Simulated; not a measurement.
**Run report: C2H10AlAs, nudged elastic band**

- system: C2H10AlAs
- method: RKS PBE0-D4/def2-SVP

Figures and captions count atoms from 1; the log counts them from 0 in places.

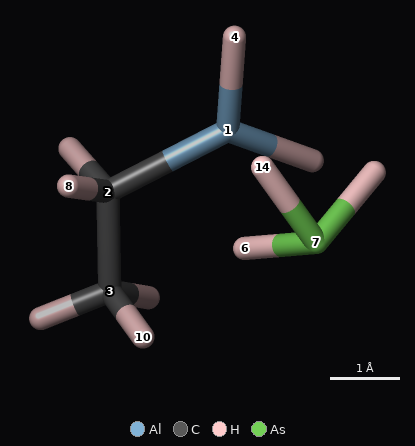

Figure 1. The input geometry (stick view, seen at a tilt; atoms are numbered from 1 in the order of the input). Sticks mark near contacts. Bond lengths as drawn: Al–C 1.97 Å, Al–H 1.59 to 1.60 Å, As–H 1.52 to 1.54 Å, C–C 1.53 Å and C–H 1.09 to 1.10 Å.

The input:
```yaml
crystal:
  periodic: [false, false, false]
  atoms:
    - {symbol: Al, position_ang: [-0.893426, 0.973651, 0.088433]}
    - {symbol: C, position_ang: [0.774685, 0.473331, 1.007756]}
    - {symbol: C, position_ang: [0.885335, -0.970197, 1.492057]}
    - {symbol: H, position_ang: [-0.960914, 2.321487, -0.757530]}
    - {symbol: H, position_ang: [-2.248261, 0.215142, 0.453861]}
    - {symbol: H, position_ang: [-0.173359, -0.663028, -1.246980]}
    - {symbol: As, position_ang: [-0.681875, -0.734884, -2.695935]}
    - {symbol: H, position_ang: [1.631480, 0.737840, 0.376852]}
    - {symbol: H, position_ang: [0.842406, 1.157194, 1.867509]}
    - {symbol: H, position_ang: [0.891203, -1.678373, 0.657278]}
    - {symbol: H, position_ang: [0.041889, -1.246508, 2.130755]}
    - {symbol: H, position_ang: [1.800279, -1.149063, 2.065549]}
    - {symbol: H, position_ang: [-1.959208, 0.021360, -2.363275]}
    - {symbol: H, position_ang: [0.049665, 0.542047, -3.076331]}
basis:
  gaussian: {orbitals: def2-SVP}
hamiltonian: {xc: pbe0, dispersion: d4}
neb:
  images: 5
  climbing: true
  max_iterations: 40
  initial_path: idpp
  final_atoms:
    - {symbol: Al, position_ang: [-1.135711, 1.023278, -0.660139]}
    - {symbol: C, position_ang: [1.107100, 0.177698, 0.830503]}
    - {symbol: C, position_ang: [0.929495, -1.127977, 1.580394]}
    - {symbol: H, position_ang: [-0.609119, 2.520130, -0.643970]}
    - {symbol: H, position_ang: [-1.998247, 0.445443, 0.541100]}
    - {symbol: H, position_ang: [0.891771, 0.038070, -0.242774]}
    - {symbol: As, position_ang: [-0.887848, -0.320098, -2.687170]}
    - {symbol: H, position_ang: [2.134141, 0.547983, 0.860006]}
    - {symbol: H, position_ang: [0.481168, 0.971475, 1.252555]}
    - {symbol: H, position_ang: [1.554994, -1.915543, 1.156046]}
    - {symbol: H, position_ang: [-0.107958, -1.466365, 1.543439]}
    - {symbol: H, position_ang: [1.203295, -1.012966, 2.630986]}
    - {symbol: H, position_ang: [-2.341766, -0.763087, -2.601456]}
    - {symbol: H, position_ang: [-1.221413, 0.881958, -3.559520]}
```

Hardware: 8 threads of Arm Neoverse V1, 23 GiB of memory available, shared host.

Run as:
```bash
dft run in.yaml --threads 8 --pin off --events-out ev --progress --plain --max-ram 19148MiB
```

The program's output:
```
Functional definition: PBE0
  name "PBE0"
  cite "Adamo & Barone, J. Chem. Phys. 110, 6158 (1999) doi:10.1063/1.478522"
  cite "Perdew, Burke & Ernzerhof, Phys. Rev. Lett. 77, 3865 (1996) doi:10.1103/PhysRevLett.77.3865"
  parent pbe
  parameter a = 0.25
  parameter kappa = 0.804
  parameter beta = 0.06672455060314922
  exchange = (1 - a)*pbe_x(kappa = kappa, mu = beta*pi^2/3) + a*exact_x
  correlation = pbe_c(beta = beta)
1388 factors; integrals over basis functions are off by at most 3.1e-4 eV
mean field evaluation 1: about -69643.6297 eV, gradient 5.0e1 eV
mean field evaluation 2: about -69639.2595 eV, gradient 6.2e1 eV
mean field evaluation 4: about -69649.9362 eV, gradient 2.0e0 eV
mean field evaluation 8: about -69649.9621 eV, gradient 5.5e-2 eV
mean field evaluation 16: about -69649.9621 eV, gradient 7.9e-5 eV
mean field -69649.96213109 eV, -2559.5888978774 hartree, gradient 7.9e-5 eV, S^2 0.000000; 0 other end points of the search recorded, 0 dependent functions left out
the calculation of the forces begins
reference -69649.96216276 eV, -2559.5888990413 hartree; 34, 34 occupied and 94, 94 virtual orbitals, 1388 factors
1388 factors; integrals over basis functions are off by at most 1.1e-3 eV
mean field evaluation 32: about -69650.7587 eV, gradient 2.5e-5 eV
mean field -69650.75870687 eV, -2559.6181714975 hartree, gradient 2.5e-5 eV, S^2 0.000000; 0 other end points of the search recorded, 0 dependent functions left out
[... from here on the field's lines of each further geometry are left out, up to the last ...]
WARN: NEB end point (image 0): max|allowed force component| = 2.755e-1 eV/Å (the criterion of neb.relax_end_points is 1.000e-2). That is over neb.f_tol: it is no minimum, so the barrier can be far off. Relax it first
WARN: NEB end point (image 6): max|allowed force component| = 2.913e-1 eV/Å (the criterion of neb.relax_end_points is 1.000e-2). That is over neb.f_tol: it is no minimum, so the barrier can be far off. Relax it first
NEB iter   1: max|band force component| = 3.013e0 eV/Å  barrier→ = 2.1026 eV  barrier← = 2.8840 eV  Δτ_max = 0.2000 Å  (174 SCF iters)
NEB iter   2: max|band force component| = 2.217e0 eV/Å  barrier→ = 1.1447 eV  barrier← = 1.9261 eV  Δτ_max = 0.2000 Å  (134 SCF iters)
NEB iter   3: max|band force component| = 3.488e0 eV/Å  barrier→ = 0.8826 eV  barrier← = 1.6641 eV  Δτ_max = 0.1004 Å  (131 SCF iters)
NEB iter   4: max|band force component| = 6.116e-1 eV/Å  barrier→ = 0.6367 eV  barrier← = 1.4181 eV  Δτ_max = 0.2000 Å  (130 SCF iters)
NEB iter   5: max|band force component| = 8.637e-1 eV/Å  barrier→ = 0.4314 eV  barrier← = 1.2129 eV  CI = image 2  Δτ_max = 0.2000 Å  (126 SCF iters)
NEB iter   6: max|band force component| = 2.165e0 eV/Å  barrier→ = 0.6695 eV  barrier← = 1.4509 eV  CI = image 2  Δτ_max = 0.0994 Å  (125 SCF iters)
NEB iter   7: max|band force component| = 7.544e-1 eV/Å  barrier→ = 0.7965 eV  barrier← = 1.5780 eV  CI = image 2  Δτ_max = 0.1880 Å  (120 SCF iters)
NEB iter   8: max|band force component| = 6.063e-1 eV/Å  barrier→ = 0.7658 eV  barrier← = 1.5473 eV  CI = image 2  Δτ_max = 0.1216 Å  (126 SCF iters)
NEB iter   9: max|band force component| = 1.874e-1 eV/Å  barrier→ = 0.7686 eV  barrier← = 1.5500 eV  CI = image 2  Δτ_max = 0.0444 Å  (121 SCF iters)
NEB iter  10: max|band force component| = 7.927e-2 eV/Å  barrier→ = 0.7622 eV  barrier← = 1.5436 eV  CI = image 2  Δτ_max = 0.0267 Å  (120 SCF iters)
the calculation of the forces begins
reference -69650.75762014 eV, -2559.6181315611 hartree; 34, 34 occupied and 94, 94 virtual orbitals, 1388 factors
these checks for a lower state are left out or cut short: stability, starts, cluster_reference, orbital_swaps, neighbouring_geometries, increment
1388 factors; integrals over basis functions are off by at most 1.1e-3 eV
mean field evaluation 736: about -69650.7613 eV, gradient 1.1e-6 eV
mean field -69650.76131183 eV, -2559.6182672282 hartree, gradient 1.1e-6 eV, S^2 0.000000; 0 other end points of the search recorded, 0 dependent functions left out
the calculation of the forces begins
reference -69650.76134552 eV, -2559.6182684661 hartree; 34, 34 occupied and 94, 94 virtual orbitals, 1388 factors
NEB iter  11: max|band force component| = 4.487e-2 eV/Å  barrier→ = 0.7604 eV  barrier← = 1.5418 eV  CI = image 2  CI's point: of a kind that is not told: the force calls were inconclusive, a negative curvature could not be distinguished from the path's own, the only one lies far off the path, or fixed occupations may fill a level only in part  Δτ_max = 0.0000 Å  (899 SCF iters)
```

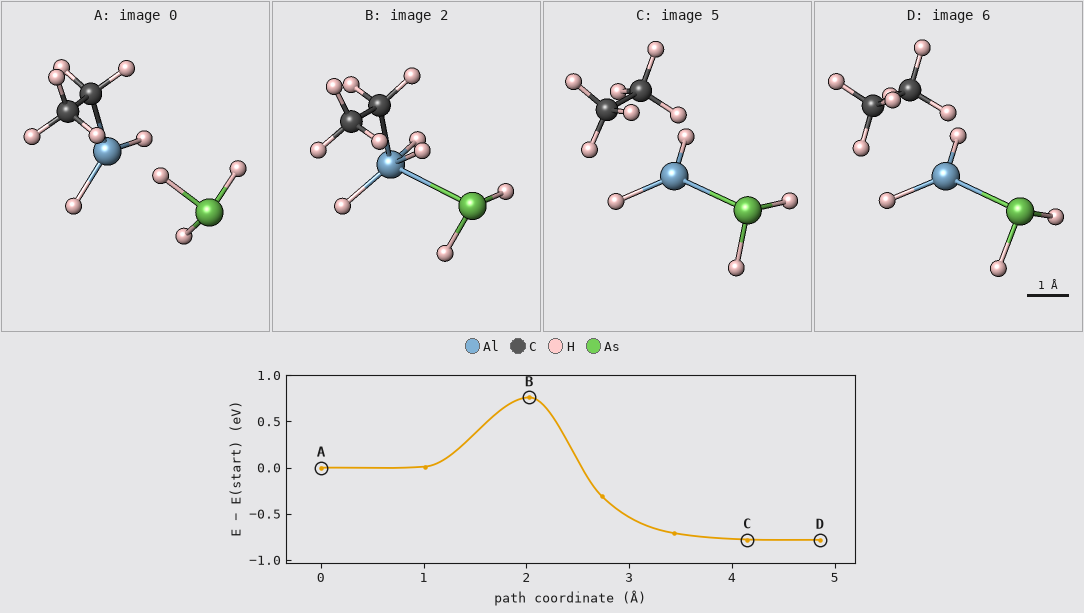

Figure 2. Images of the last band (counted from 0; ball-and-stick, seen at a tilt) above the energy along the path; the line is a cubic interpolation that uses the forces. The highest image is number 2, 0.760 eV above the start and 1.542 eV above the end (the climbing image); the end lies 0.781 eV below the start. The path is 4.85 Å long. The band converged in 11 iterations. The end points carry forces over 0.1 eV/Å, so they aren't fully relaxed minima and the barriers are approximate.

```
Total energy: -69649.44372640 eV, -2559.5698468566 hartree
Atom 0 at    -0.895883     1.117884    -0.106615 Å, force     0.040807    -0.022673     0.010498 eV/Å
Atom 1 at     0.845588     0.239562     0.718200 Å, force    -0.034999     0.039243    -0.028465 eV/Å
Atom 2 at     0.756887    -1.166601     1.288703 Å, force     0.013030    -0.007629     0.021253 eV/Å
Atom 3 at    -0.633637     2.606894    -0.573363 Å, force    -0.001509    -0.002920    -0.004875 eV/Å
Atom 4 at    -2.152598     0.540494     0.665217 Å, force    -0.002964     0.004455    -0.002133 eV/Å
Atom 5 at     0.219640    -0.054809    -0.662587 Å, force     0.001294     0.005852    -0.049204 eV/Å
Atom 6 at    -0.517693    -0.521395    -2.297169 Å, force     0.008128    -0.012488     0.020097 eV/Å
Atom 7 at     1.810400     0.430640     0.219060 Å, force     0.003109     0.001254     0.016396 eV/Å
Atom 8 at     0.797819     0.996176     1.528585 Å, force    -0.004938    -0.003878     0.016029 eV/Å
Atom 9 at     0.826079    -1.925886     0.491462 Å, force    -0.010156    -0.004668     0.001980 eV/Å
Atom 10 at    -0.200266    -1.330175     1.808094 Å, force     0.002730    -0.000246     0.004561 eV/Å
Atom 11 at     1.565227    -1.376351     2.007194 Å, force    -0.000607    -0.006407    -0.014012 eV/Å
Atom 12 at    -2.021189    -0.381800    -2.089439 Å, force    -0.014069    -0.001133    -0.000192 eV/Å
Atom 13 at    -0.400474     0.825367    -2.997343 Å, force     0.000143     0.011240     0.008067 eV/Å
Dipole moment:     0.198191    -0.030069     0.152584 e Å
```

The last band as extended XYZ (Å, eV, eV/Å):
```
14
Properties=species:S:1:pos:R:3:forces:R:3 image=0 energy=-69650.20411
Al   -0.8934    0.9737    0.0884   -0.0213   0.0230   0.0088
C     0.7747    0.4733    1.0078   -0.1775  -0.2318  -0.0234
C     0.8853   -0.9702    1.4921   -0.0085   0.2755  -0.0895
H    -0.9609    2.3215   -0.7575   -0.0010   0.0362  -0.0279
H    -2.2483    0.2151    0.4539   -0.0448  -0.0171   0.0099
H    -0.1734   -0.6630   -1.2470    0.0070  -0.0043   0.0245
As   -0.6819   -0.7349   -2.6959    0.0095  -0.0536  -0.0261
H     1.6315    0.7378    0.3769    0.2298   0.0922  -0.1607
H     0.8424    1.1572    1.8675    0.0116   0.1832   0.1950
H     0.8912   -1.6784    0.6573    0.0030  -0.2033  -0.2101
H     0.0419   -1.2465    2.1308   -0.2191  -0.0894   0.1782
H     1.8003   -1.1491    2.0655    0.2353  -0.0607   0.1509
H    -1.9592    0.0214   -2.3633   -0.0550   0.0107  -0.0053
H     0.0497    0.5420   -3.0763    0.0311   0.0394  -0.0244
14
Properties=species:S:1:pos:R:3:forces:R:3 image=1 energy=-69650.19317
Al   -0.7883    1.1118    0.0957    0.0046   0.0104   0.0243
C     0.8268    0.4068    0.9895    0.0092  -0.0091   0.0524
C     0.7867   -1.0632    1.4061    0.0094   0.0249   0.0077
H    -0.7340    2.4908   -0.7055    0.0024  -0.0128  -0.0090
H    -2.2023    0.4743    0.4797   -0.0029   0.0053  -0.0166
H     0.0599   -0.3306   -1.2361   -0.0241  -0.0416  -0.0761
As   -0.5455   -0.6764   -2.6116   -0.0017  -0.0101  -0.0500
H     1.7299    0.6225    0.3903   -0.0068   0.0185   0.0202
H     0.9296    1.0496    1.8865    0.0178  -0.0009   0.0461
H     0.8335   -1.7382    0.5342   -0.0121   0.0138   0.0004
H    -0.1420   -1.3127    1.9451    0.0077   0.0040   0.0176
H     1.6276   -1.3400    2.0634    0.0115  -0.0088  -0.0080
H    -1.9740   -0.4524   -2.1338   -0.0081   0.0059   0.0039
H    -0.4081    0.7575   -3.1035   -0.0071   0.0004  -0.0128
14
Properties=species:S:1:pos:R:3:forces:R:3 image=2 energy=-69649.44369
Al   -0.8959    1.1179   -0.1066    0.0408  -0.0227   0.0105
C     0.8456    0.2396    0.7182   -0.0350   0.0392  -0.0285
C     0.7569   -1.1666    1.2887    0.0130  -0.0076   0.0213
H    -0.6336    2.6069   -0.5734   -0.0015  -0.0029  -0.0049
H    -2.1526    0.5405    0.6652   -0.0030   0.0045  -0.0021
H     0.2196   -0.0548   -0.6626    0.0013   0.0059  -0.0492
As   -0.5177   -0.5214   -2.2972    0.0081  -0.0125   0.0201
H     1.8104    0.4306    0.2191    0.0031   0.0013   0.0164
H     0.7978    0.9962    1.5286   -0.0049  -0.0039   0.0160
H     0.8261   -1.9259    0.4915   -0.0102  -0.0047   0.0020
H    -0.2003   -1.3302    1.8081    0.0027  -0.0002   0.0046
H     1.5652   -1.3764    2.0072   -0.0006  -0.0064  -0.0140
H    -2.0212   -0.3818   -2.0894   -0.0141  -0.0011  -0.0002
H    -0.4005    0.8254   -2.9973    0.0001   0.0112   0.0081
14
Properties=species:S:1:pos:R:3:forces:R:3 image=3 energy=-69650.51053
Al   -1.0183    1.1499   -0.2842   -0.2850  -0.0240  -0.4173
C     0.9793    0.1179    0.6798    0.1767  -0.0961   0.0114
C     0.7832   -1.2629    1.2666    0.0748  -0.0787   0.0563
H    -0.5258    2.6504   -0.4409    0.0258   0.0111   0.1113
H    -2.0648    0.6338    0.7935    0.0828   0.0355   0.0939
H     0.4269    0.0771   -0.3099    0.4098   0.2215   0.6190
As   -0.7417   -0.3606   -2.2618   -0.2360   0.1718   0.0545
H     1.9827    0.3086    0.2786    0.2696  -0.0747   0.1708
H     0.7756    0.9322    1.3989   -0.1952  -0.0025  -0.2370
H     0.7971   -2.0127    0.4615    0.0530  -0.0829   0.0620
H    -0.1878   -1.3486    1.7781    0.0308   0.0217  -0.0111
H     1.5751   -1.5103    1.9848    0.0210  -0.0651   0.0821
H    -2.2530   -0.2727   -2.2561   -0.2890  -0.0335  -0.3821
H    -0.5288    0.8978   -3.0890   -0.1390  -0.0041  -0.2139
14
Properties=species:S:1:pos:R:3:forces:R:3 image=4 energy=-69650.91287
Al   -1.0859    1.2127   -0.3215   -0.0338  -0.0057  -0.0491
C     1.1360    0.0305    0.7055    0.0303   0.0012  -0.0049
C     0.8218   -1.3431    1.2640    0.0147  -0.0069   0.0286
H    -0.4439    2.6680   -0.3554   -0.0028  -0.0055   0.0099
H    -1.9465    0.7154    0.9213    0.0210   0.0028   0.0154
H     0.6329    0.1443   -0.2795    0.0697   0.0296   0.0220
As   -1.0664   -0.2244   -2.3125   -0.0774   0.0266  -0.0060
H     2.1918    0.1624    0.4270    0.0653  -0.0147   0.0814
H     0.8766    0.8526    1.3918    0.0044  -0.0139   0.0023
H     0.8703   -2.1092    0.4760    0.0420  -0.0168   0.0194
H    -0.1885   -1.3784    1.6982   -0.0001  -0.0043  -0.0163
H     1.5373   -1.6220    2.0506   -0.0120  -0.0123   0.0470
H    -2.5749   -0.0699   -2.4466   -0.0703   0.0113  -0.0840
H    -0.7606    0.9610   -3.2189   -0.0510   0.0087  -0.0656
14
Properties=species:S:1:pos:R:3:forces:R:3 image=5 energy=-69650.98164
Al   -1.0230    1.2443   -0.3452   -0.0024   0.0060  -0.0110
C     1.2112   -0.0723    0.6788    0.0023  -0.0014   0.0204
C     0.8531   -1.4123    1.2917    0.0013  -0.0024   0.0043
H    -0.2696    2.6454   -0.3315    0.0066  -0.0026  -0.0033
H    -1.8152    0.7304    0.9364    0.0065  -0.0029  -0.0017
H     0.7581    0.0241   -0.3326    0.0100  -0.0013  -0.0113
As   -1.2886   -0.0291   -2.4232   -0.0143   0.0029  -0.0019
H     2.2888    0.0388    0.4834    0.0047   0.0009   0.0069
H     0.9194    0.7759    1.3199   -0.0022  -0.0074  -0.0054
H     1.0575   -2.2386    0.5949    0.0181  -0.0034   0.0090
H    -0.2130   -1.4573    1.5607   -0.0004  -0.0082  -0.0113
H     1.4356   -1.5944    2.2070   -0.0096   0.0054   0.0141
H    -2.8041    0.1321   -2.3526   -0.0065   0.0015   0.0007
H    -1.1105    1.2132   -3.2877   -0.0141   0.0129  -0.0094
14
Properties=species:S:1:pos:R:3:forces:R:3 image=6 energy=-69650.98553
Al   -0.9444    1.3261   -0.3496    0.0316  -0.0407  -0.0076
C     1.2433   -0.1788    0.6075   -0.1372  -0.2349   0.1003
C     0.8815   -1.4873    1.2825    0.0755   0.2470  -0.1295
H    -0.0698    2.6501   -0.3303    0.0301   0.0479  -0.0027
H    -1.7012    0.8254    0.9533   -0.0305  -0.0163   0.0411
H     0.8175   -0.1393   -0.4098   -0.0909   0.0392  -0.2205
As   -1.3914    0.2074   -2.4764    0.0410  -0.0358   0.0000
H     2.3191   -0.0598    0.4612    0.2881   0.0490  -0.0501
H     0.9159    0.6825    1.1998   -0.0660   0.2281   0.1335
H     1.2097   -2.3423    0.6885    0.0838  -0.2403  -0.1486
H    -0.1976   -1.5722    1.4259   -0.2913  -0.0380   0.0456
H     1.3531   -1.5614    2.2644    0.1194  -0.0340   0.2665
H    -2.8721    0.1025   -2.1388   -0.0543  -0.0154   0.0079
H    -1.5637    1.5471   -3.1782    0.0007   0.0442  -0.0359
```

Results in brief:

```csv
quantity,value
outcome,converged
"highest image above the start",0.760 eV
"highest image above the end",1.542 eV
dipole moment (one image of the band),1.21 D
wall time,1.7 min (CPU time 12 min)
peak memory,0.66 GiB
```
